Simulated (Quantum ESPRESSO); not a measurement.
**BaMn2Sb2: magnetism against volume**

How does volume change the magnetic state of BaMn2Sb2?

Method: PBE; plane waves with GBRV 1.5 PBE potentials, no spin-orbit coupling, in Quantum ESPRESSO 7.5.

**1. The structure**

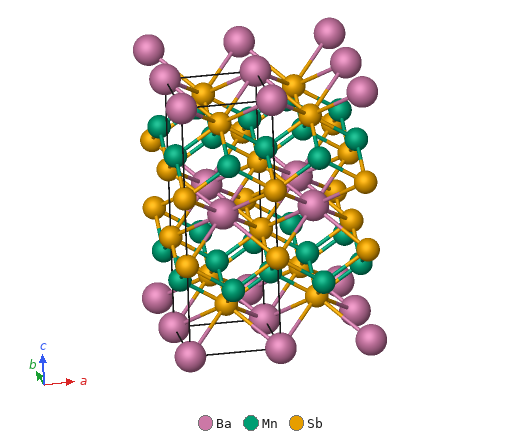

Start, viewed slightly off an axis; barium pink, manganese teal, antimony orange. 2×2×1 cells are drawn. This picture shows the conventional cell, with its axes. Some periodic images of atoms are drawn too.

The cell comes from Materials Project 2023-11-01, a database of computed structures, and need not be the stable phase.

**2. Volume 0.92, ferro ++**

All lengths scale alike; the factor is that of the volume. Atoms keep their fractional places. Seeded atoms are those given a starting moment.

pw.in reads:

```
&CONTROL
  calculation = 'scf'
  prefix = 'pwscf'
  outdir = './tmp'
  pseudo_dir = './pseudo'
  disk_io = 'nowf'
  tprnfor = .true.
  tstress = .true.
/
&SYSTEM
  ibrav = 0
  nat = 5
  ntyp = 3
  ecutwfc = 40
  ecutrho = 280
  nbnd = 49
  occupations = 'smearing'
  smearing = 'fd'
  degauss = 0.00367493
  nspin = 2
  starting_magnetization(1) = 0
  starting_magnetization(2) = 0.2333
  starting_magnetization(3) = 0
/
&ELECTRONS
  conv_thr = 1d-08
  electron_maxstep = 150
  mixing_beta = 0.3
/
ATOMIC_SPECIES
Ba    137.3270 ba_pbe_v1.uspp.F.UPF
Mn     54.9380 mn_pbe_v1.5.uspp.F.UPF
Sb    121.7600 sb_pbe_v1.4.uspp.F.UPF
CELL_PARAMETERS bohr
  -4.1631847557    4.1631847557   11.8948986573
   4.1631847557   -4.1631847557   11.8948986573
   4.1631847557    4.1631847557  -11.8948986573
ATOMIC_POSITIONS crystal
Ba      0.0000000000    0.0000000000    0.0000000000
Mn      0.7500000000    0.2500000000    0.5000000000
Mn      0.2500000000    0.7500000000    0.5000000000
Sb      0.6362330000    0.6362330000    0.0000000000
Sb      0.3637670000    0.3637670000    0.0000000000
K_POINTS automatic
8 8 8 0 0 0
```

Launch:

```bash
$ OMP_NUM_THREADS=1 mpirun -n 8 pw.x -nk 8 -in pw.in > pw.out
```

Output:

```text
Program PWSCF v.7.5 starts

     Message from routine setup:
     using ibrav=0 with symmetry is DISCOURAGED, use correct ibrav instead

     K-points division:     npool     =       8
     Subspace diagonalization in iterative solution of the eigenvalue problem:

     bravais-lattice index     =            0
     lattice parameter (alat)  =      13.2723  a.u.
     unit-cell volume          =     824.6546 (a.u.)^3
     number of atoms/cell      =            5
     number of atomic types    =            3
     number of electrons       =        70.00
     number of Kohn-Sham states=           49
     kinetic-energy cutoff     =      40.0000  Ry
     charge density cutoff     =     280.0000  Ry
     scf convergence threshold =      1.0E-08
     mixing beta               =       0.3000
     number of iterations used =            8  plain     mixing
     Exchange-correlation=  SLA  PW   PBX  PBC
                           (   1   4   3   4   0   0   0)

     celldm(1)=  13.272258  celldm(2)=   0.000000  celldm(3)=   0.000000
     celldm(4)=   0.000000  celldm(5)=   0.000000  celldm(6)=   0.000000

     crystal axes: (cart. coord. in units of alat)
               a(1) = (  -0.313676   0.313676   0.896223 )
               a(2) = (   0.313676  -0.313676   0.896223 )
               a(3) = (   0.313676   0.313676  -0.896223 )

     reciprocal axes: (cart. coord. in units 2 pi/alat)
               b(1) = ( -0.000000  1.594003  0.557897 )
               b(2) = (  1.594003 -0.000000  0.557897 )
               b(3) = (  1.594003  1.594003  0.000000 )

     PseudoPot. # 1 for Ba read from file:
     ba_pbe_v1.uspp.F.UPF
     Pseudo is Ultrasoft + core correction, Zval = 10.0

     PseudoPot. # 2 for Mn read from file:
     mn_pbe_v1.5.uspp.F.UPF
     Pseudo is Ultrasoft + core correction, Zval = 15.0

     PseudoPot. # 3 for Sb read from file:
     sb_pbe_v1.4.uspp.F.UPF
     Pseudo is Ultrasoft + core correction, Zval = 15.0

     atomic species   valence    mass     pseudopotential
     Ba               10.00   137.32700     Ba( 1.00)
     Mn               15.00    54.93800     Mn( 1.00)
     Sb               15.00   121.76000     Sb( 1.00)

     Starting magnetic structure
     atomic species   magnetization
     Ba              0.000
     Mn              0.233
     Sb              0.000

     16 Sym. Ops., with inversion, found

   Cartesian axes

     site n.     atom                  positions (alat units)
         1        Ba     tau(   1) = (   0.0000000   0.0000000   0.0000000  )
         2        Mn     tau(   2) = (   0.0000000   0.3136757   0.4481113  )
         3        Mn     tau(   3) = (   0.3136757   0.0000000   0.4481113  )
         4        Sb     tau(   4) = (  -0.0000000   0.0000000   1.1404129  )
         5        Sb     tau(   5) = (   0.0000000   0.0000000   0.6520325  )

     number of k points=    59  Fermi-Dirac smearing, width (Ry)=  0.0037
                       cart. coord. in units 2pi/alat
        k(    1) = (   0.0000000   0.0000000   0.0000000), wk =   0.0019531
        k(    2) = (   0.1992504   0.1992504   0.0000000), wk =   0.0078125
        k(    3) = (   0.3985007   0.3985007   0.0000000), wk =   0.0078125
        k(    4) = (   0.5977511   0.5977511   0.0000000), wk =   0.0078125
        k(    5) = (  -0.7970015  -0.7970015   0.0000000), wk =   0.0039062
        [... 54 further k-points ...]

     Dense  grid:    65351 G-vectors     FFT dimensions: (  72,  72,  72)

     Smooth grid:    28195 G-vectors     FFT dimensions: (  54,  54,  54)

     Check: negative core charge=   -0.000023
     Generating pointlists ...
     new r_m :   0.2089 (alat units)  2.7723 (a.u.) for type    1
     new r_m :   0.1543 (alat units)  2.0483 (a.u.) for type    2
     new r_m :   0.1543 (alat units)  2.0483 (a.u.) for type    3

     Initial potential from superposition of free atoms

     starting charge      66.9848, renormalised to      70.0000

     negative rho (up, down):  4.995E-02 4.997E-02
     Starting wfcs are   57 randomized atomic wfcs

     Self-consistent Calculation

     iteration #  1     ecut=    40.00 Ry     beta= 0.30
     Davidson diagonalization with overlap
     ethr =  1.00E-02,  avg # of iterations =  4.7

     negative rho (up, down):  4.457E-02 4.472E-02

     total energy              =    -857.35326860 Ry
     estimated scf accuracy    <      15.56863843 Ry

     total magnetization       =     3.51 Bohr mag/cell
     absolute magnetization    =     3.78 Bohr mag/cell

     iteration #  2     ecut=    40.00 Ry     beta= 0.30
     Davidson diagonalization with overlap
     ethr =  1.00E-02,  avg # of iterations =  3.3

     negative rho (up, down):  4.400E-02 4.412E-02

     total energy              =    -859.78898958 Ry
     estimated scf accuracy    <      41.59195384 Ry

     total magnetization       =     0.53 Bohr mag/cell
     absolute magnetization    =     0.56 Bohr mag/cell

     [... further iterations left out ...]

     iteration # 14     ecut=    40.00 Ry     beta= 0.30
     Davidson diagonalization with overlap
     ethr =  1.47E-10,  avg # of iterations =  2.2

     negative rho (up, down):  4.279E-02 4.345E-02

     total energy              =    -862.70181559 Ry
     estimated scf accuracy    <       0.00000003 Ry

     total magnetization       =     6.99 Bohr mag/cell
     absolute magnetization    =     7.52 Bohr mag/cell

     iteration # 15     ecut=    40.00 Ry     beta= 0.30
     Davidson diagonalization with overlap
     ethr =  4.42E-11,  avg # of iterations =  2.9

     negative rho (up, down):  4.279E-02 4.345E-02

     Magnetic moment per site  (integrated on atomic sphere of radius R)
     atom   1 (R=0.209)  charge=  8.1492  magn=  0.0343
     atom   2 (R=0.154)  charge= 13.4636  magn=  3.3325
     atom   3 (R=0.154)  charge= 13.4636  magn=  3.3325
     atom   4 (R=0.154)  charge= 12.1227  magn= -0.0603
     atom   5 (R=0.154)  charge= 12.1227  magn= -0.0603

     End of self-consistent calculation

     Number of k-points >= 100: set verbosity='high' to print the bands.

     the Fermi energy is    11.9147 ev

!    total energy              =    -862.70181565 Ry
     estimated scf accuracy    <          6.7E-09 Ry
     smearing contrib. (-TS)   =      -0.00254070 Ry
     internal energy E=F+TS    =    -862.69927495 Ry

     The total energy is F=E-TS. E is the sum of the following terms:
     one-electron contribution =    -507.66104930 Ry
     hartree contribution      =     287.83730017 Ry
     xc contribution           =    -169.46211839 Ry
     ewald contribution        =    -473.41340743 Ry

     total magnetization       =     6.99 Bohr mag/cell
     absolute magnetization    =     7.52 Bohr mag/cell

     convergence has been achieved in  15 iterations

     negative rho (up, down):  4.279E-02 4.345E-02

     Forces acting on atoms (cartesian axes, Ry/au):

     atom    1 type  1   force =     0.00000000    0.00000000   -0.00000000
     atom    2 type  2   force =    -0.00000000   -0.00000000   -0.00000000
     atom    3 type  2   force =    -0.00000000   -0.00000000    0.00000000
     atom    4 type  3   force =    -0.00000000   -0.00000000   -0.01341447
     atom    5 type  3   force =     0.00000000    0.00000000    0.01341447

     Total force =     0.018971     Total SCF correction =     0.000050

     Computing stress (Cartesian axis) and pressure

     negative rho (up, down):  4.279E-02 4.345E-02
          total   stress  (Ry/bohr**3)                   (kbar)     P=       44.49
   0.00031578  -0.00000000   0.00000000           46.45       -0.00        0.00
   0.00000000   0.00031578   0.00000000            0.00       46.45        0.00
   0.00000000   0.00000000   0.00027575            0.00        0.00       40.56

=------------------------------------------------------------------------------=
   JOB DONE.
=------------------------------------------------------------------------------=
```

Wall time 3.1 min (8 MPI ranks of Arm Neoverse V1, shared host); peak memory 1.8 GiB; 24 min of CPU time.

Spin moment in the atom's sphere by atom:

```
atom  spin moment in the atom's sphere (μB)
 Ba1                                   0.03
 Mn2                                   3.33
 Mn3                                   3.33
 Sb4                                  -0.06
 Sb5                                  -0.06
```

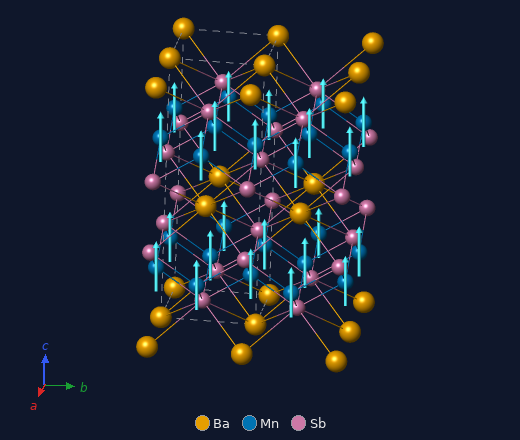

Spin moment in the atom's sphere as arrows, the longest 3.33 μB. Up and down stand for the sign. Arrows give size and sign along the axis of quantisation, drawn up and down the page. 2×2×1 conventional cells are drawn. Some periodic images of atoms are drawn too.

This step gave:

| Item | Value |
| --- | --- |
| smearing term TS | 0.03457 eV |
| pressure | 4.449 GPa |
| magnetization | 6.993 μB |
| absolute magnetization | 7.52 μB |
| final state | ferromagnetic |

**3. Volume 0.92, antiferro +-**

pw.in, as its differences from that of step 2:

```diff
@@ -12,6 +12,6 @@
   nat = 5
-  ntyp = 3
+  ntyp = 4
   ecutwfc = 40
   ecutrho = 280
-  nbnd = 49
+  nbnd = 45
   occupations = 'smearing'
@@ -22,3 +22,4 @@
   starting_magnetization(2) = 0.2333
-  starting_magnetization(3) = 0
+  starting_magnetization(3) = -0.2333
+  starting_magnetization(4) = 0
 /
@@ -31,3 +32,4 @@
 Ba    137.3270 ba_pbe_v1.uspp.F.UPF
-Mn     54.9380 mn_pbe_v1.5.uspp.F.UPF
+Mn1    54.9380 mn_pbe_v1.5.uspp.F.UPF
+Mn2    54.9380 mn_pbe_v1.5.uspp.F.UPF
 Sb    121.7600 sb_pbe_v1.4.uspp.F.UPF
@@ -39,4 +41,4 @@
 Ba      0.0000000000    0.0000000000    0.0000000000
-Mn      0.7500000000    0.2500000000    0.5000000000
-Mn      0.2500000000    0.7500000000    0.5000000000
+Mn1     0.7500000000    0.2500000000    0.5000000000
+Mn2     0.2500000000    0.7500000000    0.5000000000
 Sb      0.6362330000    0.6362330000    0.0000000000
```

Output:

```text
     [... lines left out ...]
Program PWSCF v.7.5 starts
     [... lines left out ...]
     number of atoms/cell      =            5
     [... lines left out ...]
     number of electrons       =        70.00
     number of Kohn-Sham states=           45
     kinetic-energy cutoff     =      40.0000  Ry
     charge density cutoff     =     280.0000  Ry
     scf convergence threshold =      1.0E-08
     [... lines left out ...]
      8 Sym. Ops. (no inversion) found
     [... lines left out ...]
     number of k points=    59  Fermi-Dirac smearing, width (Ry)=  0.0037
     [... lines left out ...]
     iteration # 16     ecut=    40.00 Ry     beta= 0.30
     [... lines left out ...]
     Magnetic moment per site  (integrated on atomic sphere of radius R)
     atom   1 (R=0.209)  charge=  8.1323  magn= -0.0000
     atom   2 (R=0.154)  charge= 13.4513  magn=  3.4546
     atom   3 (R=0.154)  charge= 13.4513  magn= -3.4546
     atom   4 (R=0.154)  charge= 12.1424  magn= -0.0000
     atom   5 (R=0.154)  charge= 12.1424  magn= -0.0000
     [... lines left out ...]
     the Fermi energy is    11.9847 ev
!    total energy              =    -862.73553843 Ry
     estimated scf accuracy    <          7.2E-09 Ry
     smearing contrib. (-TS)   =      -0.00040278 Ry
     [... lines left out ...]
     total magnetization       =     0.00 Bohr mag/cell
     absolute magnetization    =     7.83 Bohr mag/cell
     convergence has been achieved in  16 iterations
     [... lines left out ...]
     Total force =     0.018557     Total SCF correction =     0.000160
     [... lines left out ...]
          total   stress  (Ry/bohr**3)                   (kbar)     P=       50.40
     [... lines left out ...]
```

Wall time 3 min (8 MPI ranks); peak memory 1.8 GiB.

Spin moment in the atom's sphere by atom:

```
atom  spin moment in the atom's sphere (μB)
 Ba1                                   0.00
 Mn2                                   3.45
 Mn3                                  -3.45
 Sb4                                   0.00
 Sb5                                   0.00
```

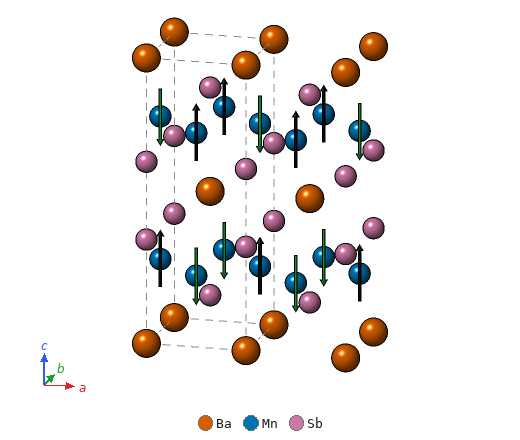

Spin moment in the atom's sphere as arrows, the longest 3.45 μB. Up and down stand for the sign. Arrows give size and sign along the axis of quantisation, drawn up and down the page. The two directions have two colours. 2×1×1 conventional cells are drawn. Some periodic images of atoms are drawn too.

Numbers from this step:

| Item | Value |
| --- | --- |
| smearing term TS | 0.005480 eV |
| pressure | 5.040 GPa |
| magnetization | 0 μB |
| absolute magnetization | 7.829 μB |
| final state | antiferromagnetic |

[end of part 1 of 2]

[Logs and program files are shortened in this print: banners, set-up blocks, solver, clock and traceback lines can be left out without a mark of their own.]

[Logs are printed without paths, hosts, clocks, repeated set-up lines and the standing remarks that a program may print on its own settings, such as how far it seeks lower states.]

[Hosts, paths, dates, database ids (printed as entryN), source tags and the programs' standing remarks are cut or masked in the printed files.]

[Where a cell is said to come from a database of computed structures, the database is the Materials Project.]
